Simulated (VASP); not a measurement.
## VRu: U from linear response

What U does VRu call for? The start is a cell from a database of measured crystal structures.

Main program and level: VASP 6.6.1; PBEsol, spin-polarised from an antiferromagnetic start; plane waves and PAW (V, V, Ru), in the first sound run; inputs show where later runs differ.

## (1) The structure

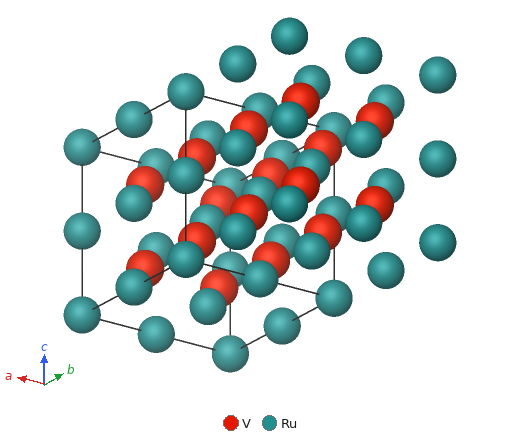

The cell as given, from a free direction (vanadium red, ruthenium teal). 1×2×1 cells are drawn. Some periodic images of atoms are drawn too.

As a file:

```xyz
16
Lattice="5.9800 0.0000 0.0000 0.0000 5.9800 0.0000 0.0000 0.0000 5.9800" Properties=species:S:1:pos:R:3 pbc="T T T"
V     1.4950    1.4950    1.4950
V     1.4950    1.4950    4.4850
V     1.4950    4.4850    1.4950
V     1.4950    4.4850    4.4850
V     4.4850    1.4950    1.4950
V     4.4850    1.4950    4.4850
V     4.4850    4.4850    1.4950
V     4.4850    4.4850    4.4850
Ru    0.0000    0.0000    0.0000
Ru    0.0000    0.0000    2.9900
Ru    0.0000    2.9900    0.0000
Ru    0.0000    2.9900    2.9900
Ru    2.9900    0.0000    0.0000
Ru    2.9900    0.0000    2.9900
Ru    2.9900    2.9900    0.0000
Ru    2.9900    2.9900    2.9900
```

## (2) Ground state

The shifted atom is typed as a species of its own, and density and orbitals are saved as the common start.

Contents of INCAR:

```
SYSTEM = VRu
PREC = Accurate
ENCUT = 350
EDIFF = 1E-06
NELM = 150
ISMEAR = 1
SIGMA = 0.05
LREAL = .FALSE.
ALGO = Normal
GGA = PS
NBANDS = 100
ISPIN = 2
MAGMOM = 2 -2 2 -2 2 -2 2 -2 0 0 0 0 0 0 0 0
LASPH = .TRUE.
LMAXMIX = 4
LORBIT = 11
LWAVE = .TRUE.
LCHARG = .TRUE.
KPAR = 2
NCORE = 2
AMIX = 0.2
BMIX = 1E-04
AMIX_MAG = 0.8
BMIX_MAG = 1E-04
```

Contents of POSCAR:

```
VRu
1.0
    5.9800000000      0.0000000000      0.0000000000
    0.0000000000      5.9800000000      0.0000000000
    0.0000000000      0.0000000000      5.9800000000
V V Ru
1 7 8
Direct
    0.2500000000      0.2500000000      0.2500000000
    0.2500000000      0.2500000000      0.7500000000
    0.2500000000      0.7500000000      0.2500000000
    0.2500000000      0.7500000000      0.7500000000
    0.7500000000      0.2500000000      0.2500000000
    0.7500000000      0.2500000000      0.7500000000
    0.7500000000      0.7500000000      0.2500000000
    0.7500000000      0.7500000000      0.7500000000
    0.0000000000      0.0000000000      0.0000000000
    0.0000000000      0.0000000000      0.5000000000
    0.0000000000      0.5000000000      0.0000000000
    0.0000000000      0.5000000000      0.5000000000
    0.5000000000      0.0000000000      0.0000000000
    0.5000000000      0.0000000000      0.5000000000
    0.5000000000      0.5000000000      0.0000000000
    0.5000000000      0.5000000000      0.5000000000
```

Contents of KPOINTS:

```
Automatic mesh
0
Gamma
3 3 3
0 0 0
```

PAW data sets: V, V and Ru (PBE family, release 64).

The run is started by

```bash
> mpirun -np 4 vasp_std
```

The log of the run:

```text
[banner, memory and clock lines left out]
running    4 mpi-ranks, on    1 nodes
 distrk:  each k-point on    2 cores,    2 groups
 distr:  one band on    2 cores,    1 groups

 POSCAR found type information on POSCAR V V Ru
 POSCAR found :  3 types and      16 ions
|                                                                             |
|               ----> ADVICE to this user running VASP <----                  |
|                                                                             |
|     You enforced a specific xc type in the INCAR file but a different       |
|     [... a line on the potential file left out ...]
|     I HOPE YOU KNOW WHAT YOU ARE DOING!                                     |
|                                                                             |

 LDA part: xc-table for (Slater+PW92), standard interpolation
 POSCAR, INCAR and KPOINTS ok, starting setup
 FFT: planning ... GRIDC
 FFT: planning ... GRID_SOFT
 FFT: planning ... GRID
 WAVECAR not read
 entering main loop
       N       E                     dE             d eps       ncg     rms          rms(c)
DAV:   1     0.716562544446E+03    0.71656E+03   -0.25943E+04  2440   0.836E+02
DAV:   2    -0.676194112748E+02   -0.78418E+03   -0.68925E+03  2408   0.241E+02
DAV:   3    -0.175890856884E+03   -0.10827E+03   -0.85486E+02  2508   0.985E+01
DAV:   4    -0.182470534778E+03   -0.65797E+01   -0.62954E+01  3012   0.304E+01
DAV:   5    -0.182617454841E+03   -0.14692E+00   -0.14679E+00  3512   0.433E+00    0.547E+01
DAV:   6    -0.172166248216E+03    0.10451E+02   -0.29293E+01  3464   0.393E+01    0.351E+01
DAV:   7    -0.166150812965E+03    0.60154E+01   -0.86850E+00  3600   0.256E+01    0.224E+01
DAV:   8    -0.162022728791E+03    0.41281E+01   -0.11928E+01  3064   0.230E+01    0.519E+00
DAV:   9    -0.161764645869E+03    0.25808E+00   -0.62518E-01  3228   0.656E+00    0.313E+00
DAV:  10    -0.161670205599E+03    0.94440E-01   -0.13148E-01  3660   0.191E+00    0.233E+00
DAV:  11    -0.161629408901E+03    0.40797E-01   -0.11280E-01  3624   0.212E+00    0.131E+00
DAV:  12    -0.161614347687E+03    0.15061E-01   -0.27463E-02  3724   0.970E-01    0.691E-01
DAV:  13    -0.161611290591E+03    0.30571E-02   -0.81460E-03  3220   0.626E-01    0.276E-01
DAV:  14    -0.161612147744E+03   -0.85715E-03   -0.26560E-03  3116   0.336E-01    0.284E-01
DAV:  15    -0.161611950606E+03    0.19714E-03   -0.14661E-03  3208   0.263E-01    0.146E-01
DAV:  16    -0.161611996060E+03   -0.45455E-04   -0.19040E-04  3488   0.110E-01    0.125E-01
DAV:  17    -0.161612081425E+03   -0.85365E-04   -0.10277E-04  4024   0.626E-02    0.125E-01
DAV:  18    -0.161612097720E+03   -0.16294E-04   -0.11492E-05  2700   0.179E-02    0.127E-01
DAV:  19    -0.161612023930E+03    0.73789E-04   -0.96523E-06  3324   0.257E-02    0.113E-01
DAV:  20    -0.161612034172E+03   -0.10241E-04   -0.23004E-04  4136   0.887E-02    0.552E-02
DAV:  21    -0.161612065524E+03   -0.31352E-04   -0.10023E-04  4080   0.510E-02    0.320E-02
DAV:  22    -0.161612079913E+03   -0.14390E-04   -0.10901E-04  4060   0.551E-02    0.117E-02
DAV:  23    -0.161612080985E+03   -0.10713E-05   -0.84849E-06  3312   0.140E-02    0.614E-03
DAV:  24    -0.161612081090E+03   -0.10564E-06   -0.16399E-06  1524   0.575E-03
   1 F= -.16161208E+03 E0= -.16161064E+03  d E =-.432217E-02  mag=    -0.0001
 writing wavefunctions
```

Run time: 58 s. Hardware: 4 MPI ranks of Intel Xeon Platinum 8488C (Sapphire Rapids), shared host; peak memory 0.94 GiB.

The logs omit lines about the potential files and the build; timing stands in the text.

From OUTCAR (step 2):

```text
ion  position               nearest neighbor table
   1  0.250  0.250  0.250-   9 2.59  10 2.59  11 2.59  12 2.59  13 2.59  14 2.59  15 2.59  16 2.59
                             5 2.99   2 2.99   3 2.99   2 2.99   3 2.99   5 2.99
   2  0.250  0.250  0.750-   9 2.59  10 2.59  11 2.59  12 2.59  13 2.59  14 2.59  15 2.59  16 2.59
                             6 2.99   1 2.99   4 2.99   1 2.99   4 2.99   6 2.99
   3  0.250  0.750  0.250-   9 2.59  10 2.59  11 2.59  12 2.59  13 2.59  14 2.59  15 2.59  16 2.59
                             7 2.99   1 2.99   4 2.99   4 2.99   1 2.99   7 2.99
   4  0.250  0.750  0.750-   9 2.59  10 2.59  11 2.59  12 2.59  13 2.59  14 2.59  15 2.59  16 2.59
                             8 2.99   2 2.99   3 2.99   3 2.99   2 2.99   8 2.99
   5  0.750  0.250  0.250-   9 2.59  10 2.59  11 2.59  12 2.59  13 2.59  14 2.59  15 2.59  16 2.59
                             7 2.99   1 2.99   6 2.99   6 2.99   7 2.99   1 2.99
   6  0.750  0.250  0.750-   9 2.59  10 2.59  11 2.59  12 2.59  13 2.59  14 2.59  15 2.59  16 2.59
                             8 2.99   2 2.99   5 2.99   5 2.99   8 2.99   2 2.99
   7  0.750  0.750  0.250-   9 2.59  10 2.59  11 2.59  12 2.59  13 2.59  14 2.59  15 2.59  16 2.59
                             8 2.99   3 2.99   5 2.99   8 2.99   5 2.99   3 2.99
   8  0.750  0.750  0.750-   9 2.59  10 2.59  11 2.59  12 2.59  13 2.59  14 2.59  15 2.59  16 2.59
                             7 2.99   4 2.99   6 2.99   7 2.99   6 2.99   4 2.99
   9  0.000  0.000  0.000-   1 2.59   2 2.59   3 2.59   4 2.59   5 2.59   6 2.59   7 2.59   8 2.59
                            10 2.99  11 2.99  13 2.99  10 2.99  11 2.99  13 2.99
  10  0.000  0.000  0.500-   1 2.59   2 2.59   3 2.59   4 2.59   5 2.59   6 2.59   7 2.59   8 2.59
                             9 2.99  12 2.99  14 2.99   9 2.99  12 2.99  14 2.99
  11  0.000  0.500  0.000-   1 2.59   2 2.59   3 2.59   4 2.59   5 2.59   6 2.59   7 2.59   8 2.59
                             9 2.99  12 2.99  15 2.99  12 2.99   9 2.99  15 2.99
  12  0.000  0.500  0.500-   1 2.59   2 2.59   3 2.59   4 2.59   5 2.59   6 2.59   7 2.59   8 2.59
                            10 2.99  11 2.99  16 2.99  11 2.99  10 2.99  16 2.99
  13  0.500  0.000  0.000-   1 2.59   2 2.59   3 2.59   4 2.59   5 2.59   6 2.59   7 2.59   8 2.59
                             9 2.99  14 2.99  15 2.99  14 2.99  15 2.99   9 2.99
  14  0.500  0.000  0.500-   1 2.59   2 2.59   3 2.59   4 2.59   5 2.59   6 2.59   7 2.59   8 2.59
                            10 2.99  13 2.99  16 2.99  13 2.99  16 2.99  10 2.99
  15  0.500  0.500  0.000-   1 2.59   2 2.59   3 2.59   4 2.59   5 2.59   6 2.59   7 2.59   8 2.59
                            11 2.99  13 2.99  16 2.99  16 2.99  13 2.99  11 2.99
  16  0.500  0.500  0.500-   1 2.59   2 2.59   3 2.59   4 2.59   5 2.59   6 2.59   7 2.59   8 2.59
                            12 2.99  14 2.99  15 2.99  15 2.99  14 2.99  12 2.99

  LATTYP: Found a simple cubic cell.
 ALAT       =     5.9800000000

 Subroutine GETGRP returns: Found 48 space group operations
 (whereof  6 operations were pure point group operations)

The static configuration has the point symmetry C_3v.
 The point group associated with its full space group is O_h .

 Found      6 irreducible k-points:

   k-points           NKPTS =      6   k-points in BZ     NKDIM =      6   number of bands    NBANDS=    100

   dimension x,y,z NGX =    36 NGY =   36 NGZ =   36
   dimension x,y,z NGXF=    72 NGYF=   72 NGZF=   72

   ENCUT  =  350.0 eV  25.72 Ry    5.07 a.u.   9.12  9.12  9.12*2*pi/ulx,y,z

   NELECT =     104.0000    total number of electrons

 k-points in reciprocal lattice and weights: Automatic mesh
   0.00000000  0.00000000  0.00000000       0.037
   0.33333333  0.00000000  0.00000000       0.148
   0.00000000  0.00000000  0.33333333       0.074
   0.33333333  0.33333333  0.00000000       0.148
   0.00000000  0.33333333  0.33333333       0.296
   0.33333333  0.33333333  0.33333333       0.296

 average (electrostatic) potential at core
       1 -36.2612       2 -36.2612       3 -36.2612       4 -36.2611       5 -36.2612
       6 -36.2611       7 -36.2612       8 -36.2611       9 -58.6766      10 -58.6766
      11 -58.6766      12 -58.6766      13 -58.6766      14 -58.6766      15 -58.6766
      16 -58.6766

 E-fermi :  10.0444

 spin component 1
 k-point     1 :       0.0000    0.0000    0.0000
  band No.  band energies     occupation
    ...
     47       9.6697      1.00000
     48       9.6702      1.00000
     49       9.6710      1.00000
     50       9.6715      1.00000
     51       9.6715      1.00000
     52      10.2103     -0.00001
     53      10.2103     -0.00001
     54      10.2103     -0.00001
     55      10.3011     -0.00000
     56      10.3012     -0.00000
    ...

 k-point     2 :       0.3333    0.0000    0.0000
  band No.  band energies     occupation
    ...
     49       9.4187      1.00000
     50       9.6051      1.00000
     51       9.6052      1.00000
     52       9.8608      1.00000
     53       9.8609      1.00000
     54      10.1905     -0.00014
     55      10.1905     -0.00014
     56      10.1975     -0.00007
     57      10.2170     -0.00001
     58      10.2170     -0.00001
    ...

 k-point     3 :       0.0000    0.0000    0.3333
  band No.  band energies     occupation
    ...
     49       9.4187      1.00000
     50       9.6052      1.00000
     51       9.6052      1.00000
     52       9.8608      1.00000
     53       9.8608      1.00000
     54      10.1905     -0.00014
     55      10.1905     -0.00014
     56      10.1975     -0.00007
     57      10.2170     -0.00001
     58      10.2170     -0.00001
    ...

 k-point     4 :       0.3333    0.3333    0.0000
  band No.  band energies     occupation
    ...
     51       9.8405      1.00000
     52       9.9670      1.02540
     53      10.0206      0.85693
     54      10.0212      0.84983
     55      10.0396      0.58186
     56      10.3008     -0.00000
     57      10.3009     -0.00000
     58      10.3039     -0.00000
     59      10.3947     -0.00000
     60      10.3950     -0.00000
    ...

 k-point     5 :       0.0000    0.3333    0.3333
  band No.  band energies     occupation
    ...
     51       9.8404      1.00000
     52       9.9669      1.02539
     53      10.0201      0.86223
     54      10.0217      0.84472
     55      10.0396      0.58157
     56      10.3007     -0.00000
     57      10.3010     -0.00000
     58      10.3039     -0.00000
     59      10.3944     -0.00000
     60      10.3953     -0.00000
    ...

 k-point     6 :       0.3333    0.3333    0.3333
  band No.  band energies     occupation
    ...
     45       7.6852      1.00000
     46       7.6853      1.00000
     47       7.6856      1.00000
     48       8.2173      1.00000
     49      10.1139     -0.03216
     50      10.1143     -0.03190
     51      10.1144     -0.03180
     52      10.2564     -0.00000
     53      10.3350     -0.00000
     54      10.3352     -0.00000
    ...

  Total      -10.9815759    -10.9815759    -10.9787471      0.0000000      0.0000000      0.0000000
  in kB      -82.2757212    -82.2757212    -82.2545273      0.0000000      0.0000000      0.0000000
  external PRESSURE =     -82.2686566 kB  Pullay stress =       0.0000000 kB

  energy-cutoff  :      350.00
  volume of cell :      213.85
      direct lattice vectors                 reciprocal lattice vectors
     5.980000000  0.000000000  0.000000000     0.167224080  0.000000000  0.000000000
     0.000000000  5.980000000  0.000000000     0.000000000  0.167224080  0.000000000
     0.000000000  0.000000000  5.980000000     0.000000000  0.000000000  0.167224080

 POSITION                                       TOTAL-FORCE (eV/Angst)
 -----------------------------------------------------------------------------------
      1.49500      1.49500      1.49500        -0.000000      0.000000     -0.000000
      1.49500      1.49500      4.48500        -0.000000      0.000000     -0.000000
      1.49500      4.48500      1.49500        -0.000000      0.000000     -0.000000
      1.49500      4.48500      4.48500        -0.000000     -0.000000     -0.000000
      4.48500      1.49500      1.49500        -0.000000      0.000000     -0.000000
      4.48500      1.49500      4.48500        -0.000000      0.000000     -0.000000
      4.48500      4.48500      1.49500        -0.000000     -0.000000     -0.000000
      4.48500      4.48500      4.48500        -0.000000      0.000000     -0.000000
      0.00000      0.00000      0.00000        -0.000016     -0.000016     -0.000025
      0.00000      0.00000      2.99000        -0.000016     -0.000016      0.000025
      0.00000      2.99000      0.00000        -0.000016      0.000016     -0.000025
      0.00000      2.99000      2.99000        -0.000016      0.000016      0.000025
      2.99000      0.00000      0.00000         0.000016     -0.000016     -0.000025
      2.99000      0.00000      2.99000         0.000016     -0.000016      0.000025
      2.99000      2.99000      0.00000         0.000016      0.000016     -0.000025
      2.99000      2.99000      2.99000         0.000016      0.000016      0.000025
 -----------------------------------------------------------------------------------
    total drift:                                0.000000      0.000000      0.000000

  FREE ENERGIE OF THE ION-ELECTRON SYSTEM (eV)
  ---------------------------------------------------
  free  energy   TOTEN  =      -161.6120810904 eV

  energy  without entropy=     -161.6077589169  energy(sigma->0) =     -161.61064037

 total charge
# of ion       s       p       d       tot
------------------------------------------
    1        0.576   0.768   3.478   4.822
    2        0.576   0.768   3.478   4.822
    3        0.576   0.768   3.478   4.822
    4        0.576   0.768   3.478   4.822
    5        0.576   0.768   3.478   4.822
    6        0.576   0.768   3.478   4.822
    7        0.576   0.768   3.478   4.822
    8        0.576   0.768   3.478   4.822
    9        0.640   0.780   6.634   8.054
   10        0.640   0.780   6.634   8.054
   11        0.640   0.780   6.634   8.054
   12        0.640   0.780   6.634   8.054
   13        0.640   0.780   6.634   8.054
   14        0.640   0.780   6.634   8.054
   15        0.640   0.780   6.634   8.054
   16        0.640   0.780   6.634   8.054
--------------------------------------------------
tot          9.725  12.387  80.895 103.007

 magnetization (x)
# of ion       s       p       d       tot
------------------------------------------
    1        0.000   0.000   0.003   0.003
    2       -0.000  -0.000  -0.004  -0.004
    3        0.000   0.000   0.001   0.001
    4        0.000   0.000  -0.000  -0.000
    5        0.000   0.000   0.001   0.001
    6        0.000   0.000  -0.000  -0.000
    7       -0.000  -0.000  -0.003  -0.003
    8        0.000   0.000   0.002   0.002
    9       -0.000  -0.000  -0.000  -0.000
   10       -0.000  -0.000  -0.000  -0.000
   11       -0.000  -0.000  -0.000  -0.000
   12       -0.000  -0.000  -0.000  -0.000
   13       -0.000  -0.000  -0.000  -0.000
   14       -0.000  -0.000  -0.000  -0.000
   15       -0.000  -0.000  -0.000  -0.000
   16       -0.000  -0.000  -0.000  -0.000
--------------------------------------------------
tot         -0.000  -0.000  -0.000  -0.000

[... 4 further parts left out ...]
```

The k-mesh is coarse for a metal. The PAW data sets were made with PBE, which is usual practice but a small mismatch for other functionals. The data sets V and V keep the semicore shell frozen, which is cheaper and a little less accurate.

Numbers from this step:

```
electronic cycles       : 24
electrons               : 104
free energy (TOTEN)     : -161.6121 eV
energy at zero smearing : -161.6106 eV
Fermi energy            : 10.04 eV
metallic                : yes
```

Spin moment in the PAW sphere by atom:

```tsv
atom	spin moment in the PAW sphere (μB)
V1	0.0030
V2	-0.0040
V3	0.0010
V4	0.0000
V5	0.0010
V6	0.0000
V7	-0.0030
V8	0.0020
Ru9	0.0000
Ru10	0.0000
Ru11	0.0000
Ru12	0.0000
Ru13	0.0000
Ru14	0.0000
Ru15	0.0000
Ru16	0.0000
```

(Part 1 of 4 ends here.)

[Lines on the potential files, build, host, timing and source positions are cut from VASP's logs without a mark.]

[Logs are printed without paths, hosts, clocks, repeated set-up lines and the standing remarks that a program may print on its own settings, such as how far it seeks lower states.]

[Hosts, paths, dates, database ids (printed as entryN), source tags and the programs' standing remarks are cut or masked in the printed files.]

[Runs that stopped without an error message from VASP are left out.]

[In band tables of VASP the shares of atoms and orbitals are scaled to a sum of 1 inside the atoms' spheres.]
